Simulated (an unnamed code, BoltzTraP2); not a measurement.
# BN: deformation potentials from strained cells

What does a small strain do to the gap and valleys of BN?

Calculated with the unnamed code; DFT PBEsol, scalar-relativistic, plane waves, PAW.

The database entry behind the starting cell differs from later determinations by our own check (about 0.3 % short, minor phase), so it need not match the best structure at ambient conditions.

## 1. Starting point

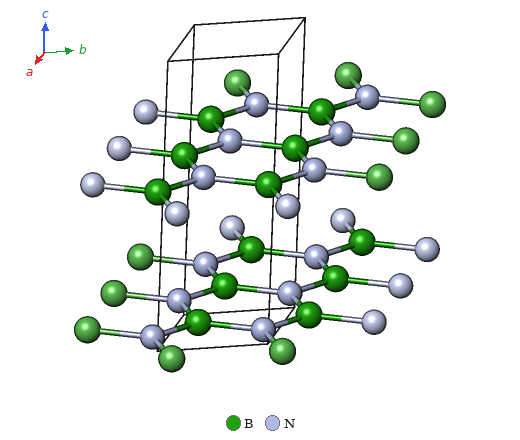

Start, viewed slightly off an axis; boron green, nitrogen light blue. 3×2×1 cells are drawn. Some periodic images of atoms are drawn too.

## 2. The cell as tabulated

The cell keeps its given size, so that the results do not carry the functional's error in volume. Symmetry or small forces leave the ions in place.

The input, input.yaml:

```yaml
crystal:
  lattice:
    - [2.49824, 0.0, 0.0]
    - [-1.24912, 2.163539, 0.0]
    - [0.0, 0.0, 6.6357]
  atoms:
    - { symbol: B, position: [0.333333, 0.666667, 0.25] }
    - { symbol: B, position: [0.666667, 0.333333, 0.75] }
    - { symbol: "N", position: [0.333333, 0.666667, 0.75] }
    - { symbol: "N", position: [0.666667, 0.333333, 0.25] }
kpoints:
  mp_grid: { grid: [12, 12, 4] }
hamiltonian:
  xc: pbesol
scf:
  occupations: { method: gaussian, width: 0.02 }
output:
  forces: true
  stress: true
  eigenvalues: true
  populations: true
  write_density: true
  write_potential: true
  elf: true
  volumetric_format: npy
```

Run with:

```console
> dft run input.yaml --threads 4 --pin off --max-ram 9216MiB --backend cpu --events-out ev --progress --plain --runs-dir out
```

Numbers of over 12 decimals in the logs are rounded to 6 here.

Output:

```text
[...]
k-point 2: bands = [... 4 lower, 3.4268, 3.4268, 3.4268, 3.4268, 12.1806, 12.1806, 16.3516, 16.3516]
  k-point 56: bands = [... 4 lower, -2.4269, -2.4269, 4.7051, 4.7051, 9.3082, 9.3082, 16.4828, 16.4828]
--- Löwdin populations: 4 sites ---
  site symbol       q [e]
     0      B      2.6197
     1      B      2.6197
     2      N      5.3244
     3      N      5.3244
  spilling = 0.006985 (of n_electrons = 16.000000)
[key lines of the parts left out:]
SCF converged after 6 iterations
Free energy (F): -1067.551869 eV
Fermi energy:    6.800225 eV
P = ⅓ Tr σ = 2.1494 GPa (21.494 kbar)
```

Run time: 0.84 s. Hardware: 4 threads of Intel Xeon Platinum 8259CL at 2.50GHz (Skylake/Cascade Lake), shared host; peak memory 0.38 GiB; 2.5 s of CPU time.

This step gave:

| Item | Value |
| --- | --- |
| free energy | -1067.5519 eV |
| pressure | 2.149 GPa |
| energy per atom | -266.8880 eV |
| volume per atom | 8.967 Å³ |
| VBM k | 0.3333, 0.3333, -0.5 |
| CBM k | 0, -0.5, 0 |
| gap on the ground-state mesh | 4.190 eV |
| direct gap on the ground-state mesh | 4.603 eV |

At this level the gap is 4.19 eV on the k-mesh of the self-consistent run, which can miss the band edges.

## 3. Effective masses

The curvature is taken from levels at small steps around each extremum, in 13 directions and at two step lengths.

The input, input.yaml:

```yaml
crystal:
  lattice:
    - [2.4982398241, 0.0, 0.0]
    - [-1.249119912, 2.1635391524, 0.0]
    - [0.0, 0.0, 6.6357]
  atoms:
    - { symbol: B, position: [0.3333333333, 0.6666666667, 0.25] }
    - { symbol: B, position: [0.6666666667, 0.3333333333, 0.75] }
    - { symbol: "N", position: [0.3333333333, 0.6666666667, 0.75] }
    - { symbol: "N", position: [0.6666666667, 0.3333333333, 0.25] }
kpoints:
  mp_grid: { grid: [12, 12, 4] }
hamiltonian:
  xc: pbesol
scf:
  occupations: { method: gaussian, width: 0.01 }
  n_extra_bands: 10
output:
  eigenvalues: true
  eigenstates:
    kpoints:
      - [0.0, -0.5, 0.0]
      - [0.003180858, -0.501590429, 0.0]
      - [0.0, -0.497245296, 0.0]
      - [0.0, -0.5, 0.008448836]
      - [0.002249206, -0.499176733, 0.0]
      - [0.002249206, -0.503072473, 0.0]
      - [0.002249206, -0.501124603, 0.005974229]
      - [0.002249206, -0.501124603, -0.005974229]
      [... 257 more points cut here ...]
checkpoint:
  read: start.run
  write: ck
  compress: false
  write_wavefunctions: false
  write_every: 100000
```

Output:

```text
Warning: checkpoint.read: basis.xc_grid differs: saved 2, current 1 (points along each axis for each point of the dense box; where the key is left out runs that use forces, runs that use the stress, dielectric runs by a finite field, finite-displacement phonons, runs of phonons.displacement_patterns under a GGA or a meta-GGA, phonons by method: dfpt, dielectric runs by the response, runs on support functions, runs on [...]
[...]
--- Band table (eV; the first three rows and the last of 57) ---
  k-point 0: bands = [... 4 lower, 3.4084, 3.4084, 3.4462, 3.4462, 9.7676, 14.9144, 16.2895, 16.2895, ... 6 higher]
  k-point 1: bands = [... 4 lower, 3.4141, 3.4141, 3.4403, 3.4403, 10.4828, 14.0105, 16.3078, 16.3078, ... 6 higher]
  k-point 2: bands = [... 4 lower, 3.4268, 3.4268, 3.4268, 3.4268, 12.1806, 12.1806, 16.3516, 16.3516, ... 6 higher]
  k-point 56: bands = [... 4 lower, -2.4269, -2.4269, 4.7051, 4.7051, 9.3082, 9.3082, 16.4828, 16.4828, ... 6 higher]
[key lines of the parts left out:]
SCF converged after 2 iterations
Free energy (F): -1067.551881 eV
Fermi energy:    6.800219 eV
```

It took 2.4 s on 4 threads; peak memory 0.39 GiB; 8.3 s of CPU time.

This step gave:

```
gap                             : 4.141 eV
least direct gap at the extrema : 4.603 eV
```

Principal masses from central differences at 0.008 and 0.03 1/Å; none where several bands meet, where no mass tensor could be fitted or where the gap at the point is too small for a parabola. Band extrema:

```csv
band,point,k1,k2,k3,valleys in the zone,degeneracy,E - E_VBM (eV),direct gap there (eV),m1 (m_e),m2 (m_e),m3 (m_e),DOS mass of one valley (m_e),conductivity mass (m_e),non-parabolicity (1/eV)
conduction,M,0,-0.5,0,3,1,4.141,4.626,0.257,2.22,2.93,1.19,0.64,-
conduction,H,0.3333,0.3333,-0.5,2,2,4.554,4.603,-,-,-,-,-,-
conduction,Γ,0,0,0,1,1,5.013,6.321,0.279,0.858,0.858,0.59,0.507,-
valence,Γ-K 0.91,0.3045,0.3045,0,6,1,0,4.715,0.534,2.77,5.75,2.04,1.25,-
valence,H,0.3333,0.3333,-0.5,2,2,-0.0492,4.603,-,-,-,-,-,-
```

The refined gap is 4.141 eV, 49 meV under the value on the ground-state mesh, which misses an extremum.

## 4. Strained cell: uniform, +0.5 %

Uniform scaling of the cell gives the volume potentials and the stiffness against it.

The cell differs from the one that the last finished run ended in (a 2.498 → 2.511 Å, b 2.498 → 2.511 Å, c 6.636 → 6.669 Å).

The input, input.yaml:

```yaml
crystal:
  lattice:
    - [2.5107310232, 0.0, 0.0]
    - [-1.2553655116, 2.1743568481, 0.0]
    - [0.0, 0.0, 6.6688785]
  atoms:
    - { symbol: B, position: [0.3333333333, 0.6666666667, 0.25] }
    - { symbol: B, position: [0.6666666667, 0.3333333333, 0.75] }
    - { symbol: "N", position: [0.3333333333, 0.6666666667, 0.75] }
    - { symbol: "N", position: [0.6666666667, 0.3333333333, 0.25] }
kpoints:
  mp_grid: { grid: [9, 9, 4] }
hamiltonian:
  xc: pbesol
scf:
  occupations: { method: gaussian, width: 0.01 }
  n_extra_bands: 8
output:
  forces: true
  stress: true
  eigenvalues: true
  eigenstates:
    kpoints:
      - [0.5, 0.5, 0.0]
      - [0.0, 0.5, 0.0]
      - [0.5, 0.0, 0.0]
      - [0.333333333, 0.333333333, 0.5]
      - [0.390990447, 0.304504776, 0.0]
      - [-0.304504776, -0.304504776, 0.0]
      - [-0.304504776, -0.390990447, 0.0]
  write_potential: true
  volumetric_format: npy
```

Output:

```text
[...]
Crystal: 4 atoms, lattice volume = 36.407 Å³
Basis set: ecut = 420 eV, 713 PW (Γ), exchange–correlation on 36×36×90 points (8 copies of the dense FFT grid, shifted against one another)
Bands: 16, of which v1, the nominal top of the filled ones, is band 8 counted from 1 (7 counted from 0)
Symmetry: 24 space group operations
[...]
k-points: 36 of 324
[...]
k-point 0: bands = [... 4 lower, 3.2509, 3.2509, 3.2863, 3.2863, 9.5983, 14.6661, 16.0259, 16.0259, ... 4 higher]
  k-point 1: bands = [... 4 lower, 3.2564, 3.2564, 3.2810, 3.2810, 10.3001, 13.7657, 16.0436, 16.0436, ... 4 higher]
  k-point 2: bands = [... 4 lower, 3.2689, 3.2689, 3.2689, 3.2689, 11.9666, 11.9666, 16.0866, 16.0866, ... 4 higher]
  k-point 35: bands = [... 4 lower, -2.5501, -2.5501, 4.5651, 4.5651, 9.1325, 9.1325, 16.2975, 16.2975, ... 4 higher]
[key lines of the parts left out:]
SCF converged after 6 iterations
Free energy (F): -1067.552965 eV
Fermi energy:    6.713473 eV
P = ⅓ Tr σ = -1.4885 GPa (-14.885 kbar)
```

Run time: 0.95 s. Hardware: 4 threads; peak memory 0.36 GiB; 2.8 s of CPU time.

From the run's Fermi level; bands 1 to 8 are filled. Levels at the listed points:

```
     k1       k2   k3  band 6 (eV)  band 7 (eV)  band 8 (eV)  band 9 (eV)  band 10 (eV)  band 11 (eV)
    0.5      0.5    0       -6.209       -3.593       -2.579        2.026         3.416         7.229
      0      0.5    0       -6.209       -3.593       -2.579        2.026         3.416         7.229
    0.5        0    0       -6.209       -3.593       -2.579        2.026         3.416         7.229
 0.3333   0.3333  0.5       -9.264       -2.148       -2.148        2.419         2.419         9.584
  0.391   0.3045    0       -8.991        -2.61       -2.101        2.577          2.89         8.588
-0.3045  -0.3045    0       -8.991        -2.61       -2.101        2.577          2.89         8.588
-0.3045   -0.391    0       -8.991        -2.61       -2.101        2.577          2.89         8.588
```

The pressure is -1.49 GPa.

The run ends at a pressure of -1.49 GPa.

## 5. Strained cell: uniform, -0.5 %

The opposite sign, so that central differences cancel the even orders.

The cell differs from the one that the last finished run ended in (a 2.511 → 2.486 Å, b 2.511 → 2.486 Å, c 6.669 → 6.603 Å).

input.yaml: that of step 4 with these lines changed.

```diff
@@ -2,5 +2,5 @@
   lattice:
-    - [2.5107310232, 0.0, 0.0]
-    - [-1.2553655116, 2.1743568481, 0.0]
-    - [0.0, 0.0, 6.6688785]
+    - [2.4857486249, 0.0, 0.0]
+    - [-1.2428743125, 2.1527214566, 0.0]
+    - [0.0, 0.0, 6.6025215]
   atoms:
```

Output:

```text
[...]
Crystal: 4 atoms, lattice volume = 35.331 Å³
Basis set: ecut = 420 eV, 665 PW (Γ), exchange–correlation on 36×36×90 points (8 copies of the dense FFT grid, shifted against one another)
Bands: 16, of which v1, the nominal top of the filled ones, is band 8 counted from 1 (7 counted from 0)
Symmetry: 24 space group operations
[...]
k-points: 36 of 324
[...]
k-point 0: bands = [... 4 lower, 3.5700, 3.5700, 3.6078, 3.6078, 9.9387, 15.1667, 16.5571, 16.5571, ... 4 higher]
  k-point 1: bands = [... 4 lower, 3.5755, 3.5755, 3.6023, 3.6023, 10.6673, 14.2577, 16.5758, 16.5758, ... 4 higher]
  k-point 2: bands = [... 4 lower, 3.5893, 3.5893, 3.5893, 3.5893, 12.3969, 12.3969, 16.6211, 16.6211, ... 4 higher]
  k-point 35: bands = [... 4 lower, -2.3008, -2.3008, 4.8483, 4.8483, 9.4868, 9.4868, 16.6709, 16.6709, ... 4 higher]
[key lines of the parts left out:]
SCF converged after 6 iterations
Free energy (F): -1067.538310 eV
Fermi energy:    7.016616 eV
P = ⅓ Tr σ = 6.0052 GPa (60.052 kbar)
```

The job ended after 0.83 s (4 threads; peak memory 0.34 GiB).

From the run's Fermi level; bands 1 to 8 are filled. Levels at the listed points:

```csv
k1,k2,k3,band 6 (eV),band 7 (eV),band 8 (eV),band 9 (eV),band 10 (eV),band 11 (eV)
0.5,0.5,0,-6.272,-3.667,-2.609,2.037,3.501,7.486
0,0.5,0,-6.272,-3.667,-2.609,2.037,3.501,7.486
0.5,0,0,-6.272,-3.667,-2.609,2.037,3.501,7.486
0.3333,0.3333,0.5,-9.317,-2.168,-2.168,2.47,2.47,9.654
0.391,0.3045,0,-9.062,-2.652,-2.118,2.635,2.969,8.627
-0.3045,-0.3045,0,-9.062,-2.652,-2.118,2.635,2.969,8.627
-0.3045,-0.391,0,-9.062,-2.652,-2.118,2.635,2.969,8.627
```

The pressure is 6.01 GPa.

The run ends at a pressure of 6.01 GPa.

## 6. Strained cell: along x, +0.5 %

A stretch along x gives the potentials and stresses for that axis.

The cell differs from the one that the last finished run ended in (a 2.486 → 2.511 Å, b 2.486 → 2.501 Å, c 6.603 → 6.636 Å).

input.yaml: that of step 5 with these lines changed.

```diff
@@ -2,5 +2,5 @@
   lattice:
-    - [2.4857486249, 0.0, 0.0]
-    - [-1.2428743125, 2.1527214566, 0.0]
-    - [0.0, 0.0, 6.6025215]
+    - [2.5107310232, 0.0, 0.0]
+    - [-1.2553655116, 2.1635391524, 0.0]
+    - [0.0, 0.0, 6.6357]
   atoms:
@@ -32 +32,5 @@
   volumetric_format: npy
+relax:
+  adjacent_minimum: "off"
+  f_tol: 0.002
+  max_steps: 30
```

Output:

```text
[...]
--- Relaxed structure (4 steps of the walk, 4 accepted, 0 SCFs on fresh bases) ---
  F+E_penalty+E_count = -1067.55254202 eV   max|allowed force component| = 4.151e-4 eV/Å
  atoms:
    - { symbol: B, position: [0.334016, 0.668032, 0.250000] }
    - { symbol: B, position: [0.665984, 0.331968, 0.750000] }
    - { symbol: N, position: [0.332288, 0.664576, 0.750000] }
    - { symbol: N, position: [0.667712, 0.335424, 0.250000] }
[key lines of the parts left out:]
SCF converged after 2 iterations
Free energy (F): -1067.552542 eV
Fermi energy:    6.809847 eV
P = ⅓ Tr σ = 0.3331 GPa (3.331 kbar)
```

Run time: 3.6 s. Hardware: 4 threads; peak memory 0.41 GiB; 12 s of CPU time.

Hardly anything moved in the relaxation; the energy changed by under 0.2 meV an atom.

From the run's Fermi level; bands 1 to 8 are filled. Levels at the listed points:

```
     k1       k2   k3  band 6 (eV)  band 7 (eV)  band 8 (eV)  band 9 (eV)  band 10 (eV)  band 11 (eV)
    0.5      0.5    0        -6.19       -3.626        -2.59        2.022         3.442         7.336
      0      0.5    0       -6.277        -3.59        -2.55        2.045         3.476         7.227
    0.5        0    0        -6.19       -3.626        -2.59        2.022         3.442         7.336
 0.3333   0.3333  0.5       -9.272       -2.149       -2.149        2.436         2.436         9.604
  0.391   0.3045    0       -8.996       -2.633       -2.104        2.601         2.922         8.598
-0.3045  -0.3045    0       -9.007       -2.614       -2.097        2.596         2.921         8.591
-0.3045   -0.391    0       -9.007       -2.614       -2.097        2.596         2.921         8.591
```

## 7. Strained cell: along x, -0.5 %

The opposite sign, so that central differences cancel the even orders.

The cell differs from the one that the last finished run ended in (a 2.511 → 2.486 Å, b 2.501 → 2.495 Å, γ 120.1 → 119.9°).

input.yaml: that of step 6 with these lines changed.

```diff
@@ -2,4 +2,4 @@
   lattice:
-    - [2.5107310232, 0.0, 0.0]
-    - [-1.2553655116, 2.1635391524, 0.0]
+    - [2.4857486249, 0.0, 0.0]
+    - [-1.2428743125, 2.1635391524, 0.0]
     - [0.0, 0.0, 6.6357]
```

Output:

```text
[...]
Crystal: 4 atoms, lattice volume = 35.687 Å³
Basis set: ecut = 420 eV, 681 PW (Γ), exchange–correlation on 36×36×90 points (8 copies of the dense FFT grid, shifted against one another)
Bands: 16, of which v1, the nominal top of the filled ones, is band 8 counted from 1 (7 counted from 0)
Symmetry: 8 space group operations
[...]
k-points: 75 of 324
[...]
--- Relaxed structure (4 steps of the walk, 4 accepted, 0 SCFs on fresh bases) ---
  F+E_penalty+E_count = -1067.54624565 eV   max|allowed force component| = 5.854e-4 eV/Å
  atoms:
    - { symbol: B, position: [0.332656, 0.665312, 0.25] }
    - { symbol: B, position: [0.667344, 0.334688, 0.75] }
    - { symbol: N, position: [0.334390, 0.668780, 0.75] }
    - { symbol: N, position: [0.665610, 0.331220, 0.25] }
[key lines of the parts left out:]
SCF converged after 3 iterations
Free energy (F): -1067.546246 eV
Fermi energy:    6.908481 eV
P = ⅓ Tr σ = 4.0225 GPa (40.225 kbar)
```

Elapsed: 3.5 s, on 4 threads; peak memory 0.37 GiB.

No atom moved by 0.005 Å in the relaxation.

From the run's Fermi level; bands 1 to 8 are filled. Levels at the listed points:

| k1 | k2 | k3 | band 6 (eV) | band 7 (eV) | band 8 (eV) | band 9 (eV) | band 10 (eV) | band 11 (eV) |
| --- | --- | --- | --- | --- | --- | --- | --- | --- |
| 0.5 | 0.5 | 0 | -6.282 | -3.622 | -2.589 | 2.052 | 3.486 | 7.388 |
| 0 | 0.5 | 0 | -6.192 | -3.659 | -2.63 | 2.026 | 3.449 | 7.495 |
| 0.5 | 0 | 0 | -6.282 | -3.622 | -2.589 | 2.052 | 3.486 | 7.388 |
| 0.3333 | 0.3333 | 0.5 | -9.299 | -2.159 | -2.159 | 2.463 | 2.463 | 9.644 |
| 0.391 | 0.3045 | 0 | -9.047 | -2.618 | -2.105 | 2.621 | 2.947 | 8.626 |
| -0.3045 | -0.3045 | 0 | -9.036 | -2.637 | -2.113 | 2.626 | 2.947 | 8.633 |
| -0.3045 | -0.391 | 0 | -9.036 | -2.637 | -2.113 | 2.626 | 2.947 | 8.633 |

## 8. Strained cell: along z, +0.5 %

A stretch along z gives the potentials and stresses for that axis.

The cell differs from the one that the last finished run ended in (a 2.486 → 2.498 Å, c 6.636 → 6.669 Å; other edges change by under 0.2 %).

input.yaml: that of step 7 with these lines changed.

```diff
@@ -2,5 +2,5 @@
   lattice:
-    - [2.4857486249, 0.0, 0.0]
-    - [-1.2428743125, 2.1635391524, 0.0]
-    - [0.0, 0.0, 6.6357]
+    - [2.4982398241, 0.0, 0.0]
+    - [-1.249119912, 2.1635391524, 0.0]
+    - [0.0, 0.0, 6.6688785]
   atoms:
@@ -32,5 +32 @@
   volumetric_format: npy
-relax:
-  adjacent_minimum: "off"
-  f_tol: 0.002
-  max_steps: 30
```

Output:

```text
[...]
Crystal: 4 atoms, lattice volume = 36.046 Å³
Basis set: ecut = 420 eV, 689 PW (Γ), exchange–correlation on 36×36×90 points (8 copies of the dense FFT grid, shifted against one another)
Bands: 16, of which v1, the nominal top of the filled ones, is band 8 counted from 1 (7 counted from 0)
Symmetry: 24 space group operations
[...]
k-points: 36 of 324
[...]
k-point 0: bands = [... 4 lower, 3.3562, 3.3562, 3.3921, 3.3921, 9.6850, 14.8016, 16.2393, 16.2393, ... 4 higher]
  k-point 1: bands = [... 4 lower, 3.3616, 3.3616, 3.3863, 3.3863, 10.3897, 13.8932, 16.2569, 16.2569, ... 4 higher]
  k-point 2: bands = [... 4 lower, 3.3736, 3.3736, 3.3736, 3.3736, 12.0697, 12.0697, 16.2990, 16.2990, ... 4 higher]
  k-point 35: bands = [... 4 lower, -2.4793, -2.4793, 4.6531, 4.6531, 9.2578, 9.2578, 16.4343, 16.4343, ... 4 higher]
[key lines of the parts left out:]
SCF converged after 6 iterations
Free energy (F): -1067.552971 eV
Fermi energy:    6.814732 eV
P = ⅓ Tr σ = 2.1006 GPa (21.006 kbar)
```

It took 0.79 s on 4 threads; peak memory 0.36 GiB.

From the run's Fermi level; bands 1 to 8 are filled. Levels at the listed points:

```
     k1       k2   k3  band 6 (eV)  band 7 (eV)  band 8 (eV)  band 9 (eV)  band 10 (eV)  band 11 (eV)
    0.5      0.5    0       -6.246       -3.617       -2.609        2.036         3.433          7.35
      0      0.5    0       -6.246       -3.617       -2.609        2.036         3.433          7.35
    0.5        0    0       -6.246       -3.617       -2.609        2.036         3.433          7.35
 0.3333   0.3333  0.5       -9.294       -2.162       -2.162        2.443         2.443          9.62
  0.391   0.3045    0       -9.031       -2.623       -2.115          2.6         2.913         8.621
-0.3045  -0.3045    0       -9.031       -2.623       -2.115          2.6         2.913         8.621
-0.3045   -0.391    0       -9.031       -2.623       -2.115          2.6         2.913         8.621
```

The run ends at a pressure of 2.10 GPa.

(Continued in part 2 of 2.)

[Launcher and loader lines and one remark on files are left out of these logs.]

[Logs are printed without paths, hosts, clocks, repeated set-up lines and the standing remarks that a program may print on its own settings, such as how far it seeks lower states.]

[Hosts, paths, dates, database ids (printed as entryN), source tags and the programs' standing remarks are cut or masked in the printed files.]
